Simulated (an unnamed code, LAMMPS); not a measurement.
# Local environments in liquid ethyl methyl carbonate at 300 K (120 atoms)

Density of this cell: 1.01 g/cm³. The cell holds 120 atoms: 32 C, 24 O and 64 H. Its edges and angles: a = 11.104 Å, b = 11.104 Å, c = 11.104 Å, α = 90.0°, β = 90.0°, γ = 90.0°. 8 ethyl methyl carbonate placed at random, at 1.01 g/cm³; overlaps pushed apart, then 10 ps at 450 K with MMFF94 bonds, angles, torsions, charges and radii (Halgren, J. Comput. Chem. 17, 490 (1996)) in harmonic and 12-6 forms. Snapshot after 20 ps at 300 K and fixed volume.

Computed with the unnamed code: Kohn-Sham DFT, PBE+D3(BJ), PAW (set soft_2), plane waves; cutoff 420 eV, Γ point, fermi-dirac smearing of 0.05 eV. Geometry: the geometry as built.

The whole cell was solved; only parts of it are printed.

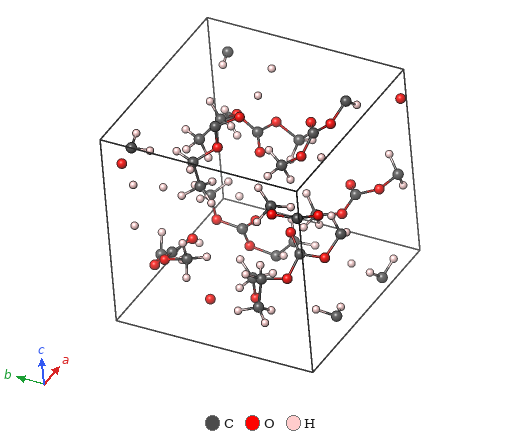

The whole cell (carbon dark grey, oxygen red, hydrogen pink). Bonds to atoms that aren't drawn are left out. Some periodic images of atoms are drawn too.

A closer look about O48, which bears the longest force: 22 atoms, nearest first, numbered in the order of the input, with positions taken from that point.

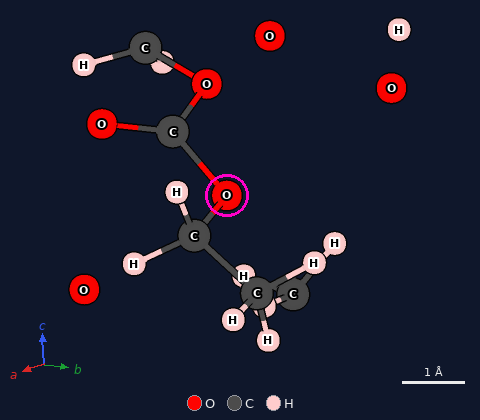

The atoms of the table, within 4.0 Å (arrows a, b, c point along x, y, z); some may hide others; the central atom is ringed.

| atom | x | y | z | distance (Å) | Löwdin charge (e) | Fx | Fy | Fz (eV/Å) |
| --- | --- | --- | --- | --- | --- | --- | --- | --- |
| O48 | 0.00 | 0.00 | 0.00 | 0.00 | -0.26 | -0.30 | -2.24 | 3.13 |
| C49 | 0.12 | -0.99 | 0.99 | 1.41 | 0.69 | -0.12 | -0.70 | -0.90 |
| C47 | 1.31 | 0.39 | -0.35 | 1.41 | -0.03 | 1.25 | -0.66 | -0.13 |
| H57 | 1.85 | -0.48 | -0.80 | 2.07 | 0.18 | -0.41 | 0.54 | -0.12 |
| H56 | 1.92 | 0.59 | 0.55 | 2.08 | 0.17 | -0.19 | 0.22 | 0.20 |
| O51 | -1.15 | -1.31 | 1.48 | 2.28 | -0.27 | 2.74 | 1.34 | -1.61 |
| C46 | 1.17 | 1.56 | -1.21 | 2.30 | -0.45 | -0.64 | 0.82 | -0.45 |
| O50 | 1.17 | -1.61 | 1.28 | 2.36 | -0.42 | -2.16 | 1.53 | -0.27 |
| H113 | -1.14 | -0.32 | -2.15 | 2.46 | 0.19 | -0.99 | -0.37 | -0.43 |
| H54 | 0.66 | 1.30 | -2.15 | 2.60 | 0.19 | 0.08 | 0.27 | 0.05 |
| H55 | 0.68 | 2.41 | -0.71 | 2.60 | 0.18 | -0.09 | -0.43 | -0.15 |
| H114 | -2.73 | -0.10 | -1.42 | 3.08 | 0.20 | -0.21 | -0.04 | 0.45 |
| H53 | 2.16 | 1.88 | -1.41 | 3.19 | 0.21 | 1.18 | 0.59 | -0.77 |
| C106 | -2.23 | -0.62 | -2.23 | 3.21 | -0.45 | 1.23 | -1.02 | 1.06 |
| O65 | 0.62 | -2.66 | -1.76 | 3.25 | -0.45 | 0.55 | 0.01 | -0.89 |
| O96 | 0.37 | 1.45 | 2.94 | 3.30 | -0.25 | -0.01 | 0.93 | 0.40 |
| C52 | -1.19 | -2.63 | 1.92 | 3.47 | -0.24 | -1.63 | 0.22 | 2.48 |
| H115 | -2.28 | -1.73 | -2.06 | 3.52 | 0.19 | 0.07 | 0.52 | 0.12 |
| O93 | -0.78 | 3.02 | 1.99 | 3.70 | -0.26 | 1.64 | -0.53 | 1.70 |
| H60 | -0.42 | -3.32 | 1.72 | 3.77 | 0.21 | 1.77 | -0.24 | -0.40 |
| H59 | -2.04 | -3.02 | 1.45 | 3.92 | 0.22 | -1.77 | -0.90 | -0.63 |
| H86 | -3.07 | 1.26 | 2.27 | 4.02 | 0.20 | -0.10 | 0.37 | -0.26 |

The surroundings of C31, picked at random, nearest first, numbered as they follow in the input and with coordinates relative to it.

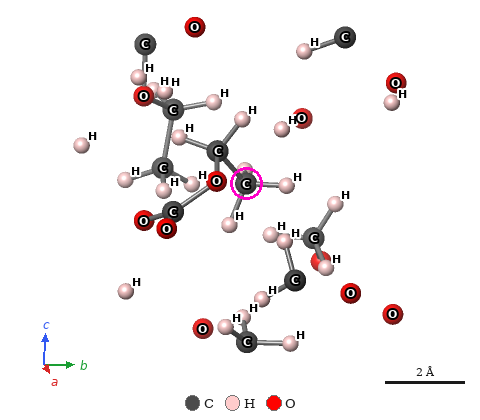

The atoms of the table, within 5.0 Å (arrows a, b, c point along x, y, z); some may hide others; the central atom is ringed.

| atom | x | y | z | distance (Å) | Löwdin charge (e) | Fx | Fy | Fz (eV/Å) |
| --- | --- | --- | --- | --- | --- | --- | --- | --- |
| C31 | 0.00 | 0.00 | 0.00 | 0.00 | -0.44 | -2.38 | -0.29 | -1.98 |
| H40 | 0.41 | 0.99 | 0.05 | 1.07 | 0.21 | 0.24 | 0.77 | -0.20 |
| H38 | 0.07 | -0.39 | -1.07 | 1.14 | 0.18 | 0.16 | 0.38 | 1.17 |
| H39 | -1.15 | 0.10 | 0.13 | 1.16 | 0.17 | 1.68 | -0.23 | 0.41 |
| C32 | 0.74 | -0.87 | 0.96 | 1.50 | -0.06 | -1.17 | 0.33 | -0.88 |
| H42 | 0.86 | -0.29 | 1.83 | 2.04 | 0.22 | 0.40 | 0.47 | 1.64 |
| H41 | 0.18 | -1.79 | 1.19 | 2.16 | 0.18 | 0.72 | 0.01 | -0.21 |
| O33 | 2.08 | -1.03 | 0.43 | 2.36 | -0.28 | -0.17 | -1.19 | 0.21 |
| H68 | -2.13 | -1.84 | -0.64 | 2.88 | 0.20 | -0.48 | 0.25 | 0.52 |
| H103 | -2.21 | 0.98 | -1.73 | 2.98 | 0.21 | -0.05 | 0.15 | 0.42 |
| C34 | 2.11 | -2.11 | -0.38 | 3.01 | 0.70 | 2.10 | 0.14 | 0.65 |
| O35 | 1.17 | -2.73 | -0.80 | 3.07 | -0.40 | -0.70 | -0.51 | -0.51 |
| H105 | -2.07 | 2.58 | -0.87 | 3.42 | 0.22 | -0.36 | 0.56 | 1.47 |
| C97 | -2.16 | 2.07 | -1.78 | 3.48 | -0.23 | 1.51 | -1.43 | -2.33 |
| H72 | -3.10 | -0.53 | 1.51 | 3.49 | 0.22 | 0.05 | 1.24 | 0.62 |
| H104 | -1.23 | 2.31 | -2.37 | 3.53 | 0.18 | -0.48 | -0.13 | 0.45 |
| H29 | -0.24 | 0.11 | -3.52 | 3.53 | 0.19 | 0.11 | -0.35 | 0.27 |
| C61 | -3.17 | -1.76 | -0.24 | 3.63 | -0.46 | 0.17 | -0.14 | -1.12 |
| H83 | 3.61 | 0.60 | -0.80 | 3.75 | 0.20 | -0.01 | 0.72 | 0.91 |
| H30 | 1.49 | -0.54 | -3.45 | 3.80 | 0.18 | -0.67 | 0.33 | -0.20 |
| O63 | -2.33 | -2.44 | 1.77 | 3.81 | -0.26 | 1.18 | -0.58 | 1.34 |
| H70 | -3.65 | -0.93 | -0.74 | 3.83 | 0.20 | -0.19 | 0.73 | -0.43 |
| C62 | -3.29 | -1.54 | 1.25 | 3.84 | -0.05 | -0.46 | -1.84 | -2.48 |
| H10 | 1.07 | 1.20 | 3.67 | 4.01 | 0.17 | 1.25 | 1.80 | 0.12 |
| C22 | 0.76 | 0.12 | -3.97 | 4.05 | -0.21 | 0.58 | 1.61 | 1.45 |
| H116 | 3.50 | 0.41 | 2.09 | 4.09 | 0.20 | -0.13 | 0.28 | -0.13 |
| O78 | 2.53 | 2.50 | -2.31 | 4.24 | -0.28 | -0.42 | 0.35 | -0.28 |
| H28 | 1.13 | 1.19 | -3.91 | 4.24 | 0.19 | -0.29 | -1.07 | -0.07 |
| O36 | 3.44 | -2.43 | -0.57 | 4.24 | -0.29 | -0.61 | 0.00 | 0.04 |
| H27 | 0.98 | -3.02 | 2.88 | 4.28 | 0.21 | -0.38 | -0.32 | -1.25 |
| H15 | -0.40 | -4.22 | 0.81 | 4.32 | 0.19 | 0.71 | -0.04 | 0.23 |
| H84 | 3.71 | 0.08 | -2.29 | 4.36 | 0.19 | 0.20 | -0.58 | -1.15 |
| H69 | -3.69 | -2.64 | -0.68 | 4.58 | 0.19 | 0.06 | -0.07 | 0.66 |
| C76 | 4.18 | 0.84 | -1.70 | 4.59 | -0.47 | -0.64 | -1.01 | 0.44 |
| C64 | -2.39 | -2.46 | 3.10 | 4.62 | 0.69 | -1.17 | -0.09 | 1.67 |
| O3 | 0.42 | 3.68 | 2.78 | 4.63 | -0.29 | -0.76 | 1.98 | -1.35 |
| O18 | 1.16 | -1.65 | 4.25 | 4.70 | -0.25 | -0.40 | 0.60 | -0.57 |
| O96 | -3.28 | 2.44 | -2.59 | 4.84 | -0.25 | -0.01 | 0.93 | 0.40 |
| O110 | -4.37 | 1.92 | 0.90 | 4.86 | -0.45 | -1.23 | -0.07 | -0.18 |
| C1 | 1.51 | 2.17 | 4.14 | 4.92 | -0.42 | -1.02 | -1.44 | 1.56 |
| H11 | 2.48 | 3.33 | 2.66 | 4.93 | 0.20 | -0.24 | 0.14 | -0.39 |
| H71 | -4.26 | -1.94 | 1.57 | 4.93 | 0.20 | -0.38 | 0.67 | 0.32 |
| O50 | -2.48 | -0.61 | -4.26 | 4.97 | -0.42 | -2.16 | 1.53 | -0.27 |
| O81 | 0.94 | 3.81 | -3.13 | 5.02 | -0.26 | 1.28 | 0.16 | 0.89 |
| H43 | 2.99 | -3.34 | -2.31 | 5.04 | 0.22 | -0.07 | -0.31 | -1.03 |
| H24 | 3.17 | -2.60 | 2.94 | 5.05 | 0.19 | 0.78 | -0.12 | 0.38 |

Length of the force by element:

| element | coordination | atoms | mean length of the force (eV/Å) | spread | least | most |
| --- | --- | --- | --- | --- | --- | --- |
| C | all | 32 | 1.91 | 0.736 | 0.611 | 3.13 |
| H | all | 64 | 0.904 | 0.465 | 0.230 | 2.20 |
| O | all | 24 | 1.74 | 0.874 | 0.61 | 3.86 |

Löwdin charges by element (they lack the spilled electrons, 0.038 e an atom on average):

| element | coordination | atoms | mean charge (e) | spread | least | most |
| --- | --- | --- | --- | --- | --- | --- |
| C | all | 32 | -0.0064 | 0.429 | -0.468 | 0.703 |
| H | all | 64 | 0.196 | 0.0142 | 0.167 | 0.225 |
| O | all | 24 | -0.323 | 0.0782 | -0.453 | -0.246 |

The force components of 0.90 eV/Å r.m.s. hold both thermal displacement and the mismatch between the potential that made the cell and DFT, above all in bond lengths inside molecules. The network of contacts between molecules at the start is that of the classical potential that made the cell, and needn't be the one that DFT or experiment would give. The density was typed from a rule of thumb and may lie off the real one at this temperature. Only the Γ point is sampled, in a cell whose shortest periodic width is 11 Å. The Löwdin charges lack the electrons that the projection spills, 0.038 e an atom on average.

Run time: 14 s on 4 threads of Arm Neoverse V2, shared host (unnamed code, SCF and DOS, PBE+D3(BJ), H8C4O3, 120 atoms, k-mesh 1×1×1, cutoff 420 eV).

[Hosts, paths, dates, database ids (printed as entryN), source tags and the programs' standing remarks are cut or masked in the printed files.]

[The MMFF94 radii named for the starting cell were scaled by 0.96; in molecules described by MMFF94, hydrogen bound to N, O or S took a small fixed 12-6 site in their place.]
